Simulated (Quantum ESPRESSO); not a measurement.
**Grüneisen parameters and expansion of CdSe (F-43m)**

Aim: how the vibrations of CdSe shift with volume, and the expansion that follows. The starting cell is a computed one from a database.

Main program and level: Quantum ESPRESSO 7.5; DFT LDA, scalar-relativistic, plane waves, GBRV ultrasoft pseudopotentials.

## Step 1: The starting structure

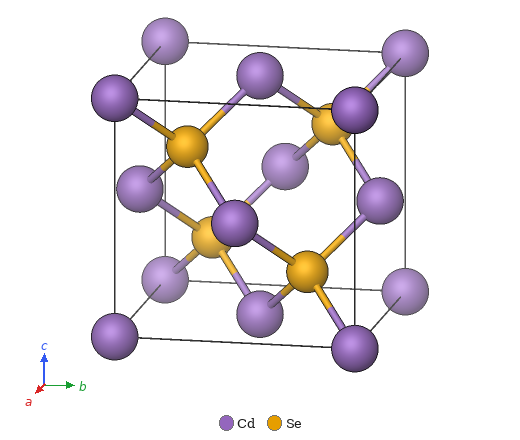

Start, viewed slightly off an axis; cadmium purple, selenium orange. This picture shows the conventional cell, with its axes. Bonds to atoms that aren't drawn are left out. Some periodic images of atoms are drawn too.

## Step 2: Probe on a coarse mesh

A cheap single point shows whether the cell is a metal or an insulator and how far it is from rest; that sets the k-mesh and the occupations of what follows.

The input, probe.in:

```
&control
   calculation = 'scf'
   prefix = 'x'
   outdir = './tmp'
   pseudo_dir = './pseudo'
   tprnfor = .true.
   tstress = .true.
   verbosity = 'high'
/
&system
   ibrav = 0
   nat = 2
   ntyp = 2
   ecutwfc = 40.0
   ecutrho = 240.0
   occupations = 'smearing'
   smearing = 'gaussian'
   degauss = 0.01
/
&electrons
   conv_thr = 1.0d-07
   mixing_beta = 0.7
   electron_maxstep = 100
/
ATOMIC_SPECIES
 Cd    112.4140  Cd.upf
 Se     78.9710  Se.upf
CELL_PARAMETERS angstrom
     0.000000000    3.070271199    3.070271199
     3.070271199    0.000000000    3.070271199
     3.070271199    3.070271199    0.000000000
ATOMIC_POSITIONS crystal
 Cd     0.000000000   0.000000000   0.000000000
 Se     0.750000000   0.750000000   0.750000000
K_POINTS automatic
 6 6 6 0 0 0
```

Command:

```console
$ OMP_NUM_THREADS=1 mpirun -n 8 pw.x -nk 8 -in probe.in > probe.out
```

The log of the run:

```text
Program PWSCF v.7.5

     This program is part of the open-source Quantum ESPRESSO suite
     for quantum simulation of materials; please cite
         "P. Giannozzi et al., J. Phys.:Condens. Matter 21 395502 (2009);
         "P. Giannozzi et al., J. Phys.:Condens. Matter 29 465901 (2017);
         "P. Giannozzi et al., J. Chem. Phys. 152 154105 (2020);
     in publications or presentations arising from this work. More details at

     Message from routine setup:
     using ibrav=0 with symmetry is DISCOURAGED, use correct ibrav instead

     G-vector sticks info
     --------------------
     sticks:   dense  smooth     PW     G-vecs:    dense   smooth      PW
     Sum        1111     745    223                24357    13371    2229

     Using Slab Decomposition

     bravais-lattice index     =            0
     lattice parameter (alat)  =       8.2052  a.u.
     unit-cell volume          =     390.6221 (a.u.)^3
     number of atoms/cell      =            2
     number of atomic types    =            2
     number of electrons       =        18.00
     number of Kohn-Sham states=           13
     kinetic-energy cutoff     =      40.0000  Ry
     charge density cutoff     =     240.0000  Ry
     scf convergence threshold =      1.0E-07
     mixing beta               =       0.7000
     number of iterations used =            8  plain     mixing
     Exchange-correlation= SLA  PZ   NOGX NOGC
                           (   1   1   0   0   0   0   0)

     celldm(1)=   8.205227  celldm(2)=   0.000000  celldm(3)=   0.000000
     celldm(4)=   0.000000  celldm(5)=   0.000000  celldm(6)=   0.000000

     crystal axes: (cart. coord. in units of alat)
               a(1) = (   0.000000   0.707107   0.707107 )
               a(2) = (   0.707107   0.000000   0.707107 )
               a(3) = (   0.707107   0.707107   0.000000 )

     reciprocal axes: (cart. coord. in units 2 pi/alat)
               b(1) = ( -0.707107  0.707107  0.707107 )
               b(2) = (  0.707107 -0.707107  0.707107 )
               b(3) = (  0.707107  0.707107 -0.707107 )

     PseudoPot. # 1 for Cd read from file:
     ./pseudo/Cd.upf
     Pseudo is Ultrasoft + core correction, Zval = 12.0
     Using radial grid of  889 points,  6 beta functions with:
                l(1) =   0
                l(2) =   0
                l(3) =   1
                l(4) =   1
                l(5) =   2
                l(6) =   2
     Q(r) pseudized with  6 coefficients,  rinner =    1.000   1.000   1.000
                                                       1.000   1.000

     PseudoPot. # 2 for Se read from file:
     ./pseudo/Se.upf
     Pseudo is Ultrasoft + core correction, Zval =  6.0
     Using radial grid of  877 points,  6 beta functions with:
                l(1) =   0
                l(2) =   0
                l(3) =   1
                l(4) =   1
                l(5) =   2
                l(6) =   2
     Q(r) pseudized with  8 coefficients,  rinner =    1.300   1.300   1.300
                                                       1.300   1.300

     atomic species   valence    mass     pseudopotential
     Cd               12.00   112.41400     Cd( 1.00)
     Se                6.00    78.97100     Se( 1.00)

     24 Sym. Ops. (no inversion) found

                                    s                        frac. trans.

      isym =  1     identity

 cryst.   s( 1) = (     1          0          0      )
                  (     0          1          0      )
                  (     0          0          1      )

 cart.    s( 1) = (  1.0000000 -0.0000000  0.0000000 )
                  ( -0.0000000  1.0000000  0.0000000 )
                  ( -0.0000000  0.0000000  1.0000000 )

      isym =  2     180 deg rotation - cart. axis [0,0,1]

 cryst.   s( 2) = (     0          1         -1      )
                  (     1          0         -1      )
                  (     0          0         -1      )

 cart.    s( 2) = ( -1.0000000  0.0000000  0.0000000 )
                  (  0.0000000 -1.0000000  0.0000000 )
                  (  0.0000000 -0.0000000  1.0000000 )

      isym =  3     180 deg rotation - cart. axis [0,1,0]

 cryst.   s( 3) = (     0         -1          1      )
                  (     0         -1          0      )
                  (     1         -1          0      )

 cart.    s( 3) = ( -1.0000000 -0.0000000 -0.0000000 )
                  (  0.0000000  1.0000000 -0.0000000 )
                  (  0.0000000  0.0000000 -1.0000000 )

      isym =  4     180 deg rotation - cart. axis [1,0,0]

 cryst.   s( 4) = (    -1          0          0      )
                  (    -1          0          1      )
                  (    -1          1          0      )

 cart.    s( 4) = (  1.0000000  0.0000000 -0.0000000 )
                  ( -0.0000000 -1.0000000 -0.0000000 )
                  ( -0.0000000 -0.0000000 -1.0000000 )

      isym =  5     120 deg rotation - cart. axis [-1,-1,-1]

 cryst.   s( 5) = (     0          0          1      )
[...]
cart.    s( 5) = (  0.0000000  1.0000000 -0.0000000 )
[...]
isym =  6     120 deg rotation - cart. axis [-1,1,1]

 cryst.   s( 6) = (     1         -1          0      )
[...]
cart.    s( 6) = ( -0.0000000 -1.0000000 -0.0000000 )
[...]
isym =  7     120 deg rotation - cart. axis [1,1,-1]

 cryst.   s( 7) = (    -1          1          0      )
[...]
cart.    s( 7) = ( -0.0000000  1.0000000  0.0000000 )
[...]
isym =  8     120 deg rotation - cart. axis [1,-1,1]

 cryst.   s( 8) = (     0          0         -1      )
[...]
cart.    s( 8) = (  0.0000000 -1.0000000  0.0000000 )
[...]
isym =  9     120 deg rotation - cart. axis [1,1,1]

 cryst.   s( 9) = (     0          1          0      )
[...]
cart.    s( 9) = ( -0.0000000  0.0000000  1.0000000 )
[...]
isym = 10     120 deg rotation - cart. axis [-1,1,-1]

 cryst.   s(10) = (    -1          0          1      )
[...]
cart.    s(10) = (  0.0000000 -0.0000000  1.0000000 )
[...]
isym = 11     120 deg rotation - cart. axis [1,-1,-1]

 cryst.   s(11) = (     1          0         -1      )
[...]
cart.    s(11) = (  0.0000000  0.0000000 -1.0000000 )
[...]
isym = 12     120 deg rotation - cart. axis [-1,-1,1]

 cryst.   s(12) = (     0         -1          0      )
[...]
-7.7670  -3.1041  -3.1041  -3.0892  -2.8239  -2.7937   2.8720   4.1157
     4.1157   6.8604   9.3495  11.2474  11.2474

     occupation numbers
     1.0000   1.0000   1.0000   1.0000   1.0000   1.0000   1.0000   1.0000
     1.0000   0.0000   0.0000   0.0000   0.0000

          k = 0.3536 0.1179-0.1179 (  1663 PWs)   bands (ev):

    -7.6174  -3.0727  -3.0514  -2.9169  -2.7868  -2.7816   1.5999   3.6231
     3.7155   7.6385   9.3735  11.2223  11.7853

     occupation numbers
     1.0000   1.0000   1.0000   1.0000   1.0000   1.0000   1.0000   1.0000
     1.0000   0.0000   0.0000   0.0000   0.0000

          k =-0.2357-0.4714 0.4714 (  1669 PWs)   bands (ev):

    -7.4963  -3.0532  -3.0303  -2.8291  -2.7812  -2.5238   0.5533   3.1115
     3.6232   7.7605  10.0914  11.6208  11.6528

     occupation numbers
     1.0000   1.0000   1.0000   1.0000   1.0000   1.0000   1.0000   1.0000
     1.0000   0.0000   0.0000   0.0000   0.0000

          k =-0.1179-0.3536 0.3536 (  1664 PWs)   bands (ev):

    -7.5264  -3.0539  -3.0495  -2.8100  -2.8080  -2.6024   0.8065   2.9825
     3.9089   7.7745  10.3673  11.1895  11.4042

     occupation numbers
     1.0000   1.0000   1.0000   1.0000   1.0000   1.0000   1.0000   1.0000
     1.0000   0.0000   0.0000   0.0000   0.0000

          k = 0.0000-0.2357 0.2357 (  1664 PWs)   bands (ev):

[...]
occupation numbers
[...]
k = 0.4714 0.0000-0.0000 (  1668 PWs)   bands (ev):

[...]
occupation numbers
[...]
k =-0.1179-0.5893 0.5893 (  1674 PWs)   bands (ev):

[...]
occupation numbers
[...]
k =-0.0000-0.4714 0.4714 (  1668 PWs)   bands (ev):

[...]
occupation numbers
[...]
k =-0.7071 0.0000 0.0000 (  1660 PWs)   bands (ev):

    -7.4097  -2.9802  -2.9137  -2.9137  -2.7521  -2.4836   0.5966   2.8492
     2.8492   7.6386   8.2232  13.3625  14.4900

     occupation numbers
     1.0000   1.0000   1.0000   1.0000   1.0000   1.0000   1.0000   1.0000
     1.0000   0.0000   0.0000   0.0000   0.0000

          k =-0.2357-0.4714 0.7071 (  1669 PWs)   bands (ev):

    -7.4983  -3.0224  -3.0142  -2.8722  -2.7828  -2.5908   1.0073   2.6923
     3.4210   8.5535   9.3529  10.7643  12.8600

     occupation numbers
     1.0000   1.0000   1.0000   1.0000   1.0000   1.0000   1.0000   1.0000
     1.0000   0.0000   0.0000   0.0000   0.0000

          k =-0.1179-0.3536 0.5893 (  1670 PWs)   bands (ev):

    -7.4390  -3.0162  -2.9894  -2.8381  -2.7972  -2.4153   0.6509   2.3755
     3.1388   8.8129   9.8194  10.9777  12.9055

     occupation numbers
     1.0000   1.0000   1.0000   1.0000   1.0000   1.0000   1.0000   1.0000
     1.0000   0.0000   0.0000   0.0000   0.0000

          k =-0.7071 0.2357 0.0000 (  1668 PWs)   bands (ev):

    -7.4102  -2.9834  -2.9657  -2.8675  -2.7815  -2.3926   0.6629   2.5662
     2.5752   8.8569   9.0480  11.9608  12.4569

     occupation numbers
     1.0000   1.0000   1.0000   1.0000   1.0000   1.0000   1.0000   1.0000
     1.0000   0.0000   0.0000   0.0000   0.0000

     the Fermi energy is     4.8132 ev

!    total energy              =    -157.78356480 Ry
     estimated scf accuracy    <       0.00000001 Ry
     smearing contrib. (-TS)   =      -0.00003977 Ry
     internal energy E=F+TS    =    -157.78352503 Ry

     The total energy is F=E-TS. E is the sum of the following terms:
     one-electron contribution =     -42.59620008 Ry
     hartree contribution      =      34.12181632 Ry
     xc contribution           =     -68.23722272 Ry
     ewald contribution        =     -81.07191855 Ry

     convergence has been achieved in   7 iterations

     negative rho (up, down):  2.109E-02 0.000E+00

     Forces acting on atoms (cartesian axes, Ry/au):

     atom    1 type  1   force =    -0.00000000   -0.00000000   -0.00000000
     atom    2 type  2   force =     0.00000000    0.00000000   -0.00000000
     The non-local contrib.  to forces
     atom    1 type  1   force =    -0.00000000    0.00000000   -0.00000000
     atom    2 type  2   force =    -0.00000000   -0.00000000   -0.00000000
     The ionic contribution  to forces
     atom    1 type  1   force =     0.00000000    0.00000000    0.00000000
     atom    2 type  2   force =    -0.00000000    0.00000000    0.00000000
     The local contribution  to forces
     atom    1 type  1   force =     0.00000000   -0.00000000    0.00000000
     atom    2 type  2   force =    -0.00000000   -0.00000000   -0.00000000
     The core correction contribution to forces
     atom    1 type  1   force =     0.00000000   -0.00000000    0.00000000
     atom    2 type  2   force =     0.00000000   -0.00000000   -0.00000000
     The Hubbard contrib.    to forces
     atom    1 type  1   force =     0.00000000    0.00000000    0.00000000
     atom    2 type  2   force =     0.00000000    0.00000000    0.00000000
     The SCF correction term to forces
     atom    1 type  1   force =    -0.00000000    0.00000000    0.00000000
     atom    2 type  2   force =    -0.00000000   -0.00000000   -0.00000000

     Total force =     0.000000     Total SCF correction =     0.000000

     Computing stress (Cartesian axis) and pressure

     negative rho (up, down):  2.109E-02 0.000E+00
          total   stress  (Ry/bohr**3)                   (kbar)     P=      -32.56
  -0.00022136   0.00000000   0.00000000          -32.56        0.00        0.00
   0.00000000  -0.00022136   0.00000000            0.00      -32.56        0.00
   0.00000000  -0.00000000  -0.00022136            0.00       -0.00      -32.56

     kinetic stress (kbar)   8561.79      0.00     -0.00
                                0.00   8561.79      0.00
                               -0.00      0.00   8561.79

     local   stress (kbar)   -281.51     -0.00     -0.00
                               -0.00   -281.51     -0.00
                               -0.00     -0.00   -281.51

     nonloc. stress (kbar)   1017.94      0.00     -0.00
                                0.00   1017.94     -0.00
                               -0.00     -0.00   1017.94

     hartree stress (kbar)   4283.33      0.00      0.00
                                0.00   4283.33      0.00
                                0.00      0.00   4283.33

     exc-cor stress (kbar)  15253.77      0.00      0.00
                                0.00  15253.77      0.00
                                0.00      0.00  15253.77

     corecor stress (kbar) -18690.88     -0.00     -0.00
                               -0.00 -18690.88      0.00
                               -0.00      0.00 -18690.88

     ewald   stress (kbar) -10177.01      0.00     -0.00
                                0.00 -10177.01      0.00
                               -0.00      0.00 -10177.01

     hubbard stress (kbar)      0.00      0.00      0.00
                                0.00      0.00      0.00
                                0.00      0.00      0.00

     DFT-D   stress (kbar)      0.00      0.00      0.00
[...]
XDM     stress (kbar)      0.00      0.00      0.00
[...]
dft-nl  stress (kbar)      0.00      0.00      0.00
                                0.00      0.00      0.00
                                0.00      0.00      0.00

     TS-vdW  stress (kbar)      0.00      0.00      0.00
                                0.00      0.00      0.00
                                0.00      0.00      0.00

     MDB     stress (kbar)      0.00      0.00      0.00
                                0.00      0.00      0.00
                                0.00      0.00      0.00

     3D-RISM stress (kbar)      0.00      0.00      0.00
                                0.00      0.00      0.00
                                0.00      0.00      0.00

     Writing all to output data dir ./tmp/x.save/ :
     XML data file, charge density, pseudopotentials, collected wavefunctions

   JOB DONE.
```

Elapsed: 3.2 s, on 8 MPI ranks of Intel Xeon at 2.70GHz, shared host; 23 s of CPU time.

Numbers from this step:

- volume per atom: 28.94 Å³
- pressure: -3.256 GPa
- gap on the k-mesh: 0.2423 eV

The start is under -3.3 GPa at this level and looks like an insulator or semiconductor on this mesh.

[end of part 1 of 6]

[Logs are printed without paths, hosts, clocks, repeated set-up lines and the standing remarks that a program may print on its own settings, such as how far it seeks lower states.]

[Hosts, paths, dates, database ids (printed as entryN), source tags and the programs' standing remarks are cut or masked in the printed files.]

[A step with changed settings may run another functional than the one named; its input shows which.]

[Of the runs on displaced cells, only some may be shown.]
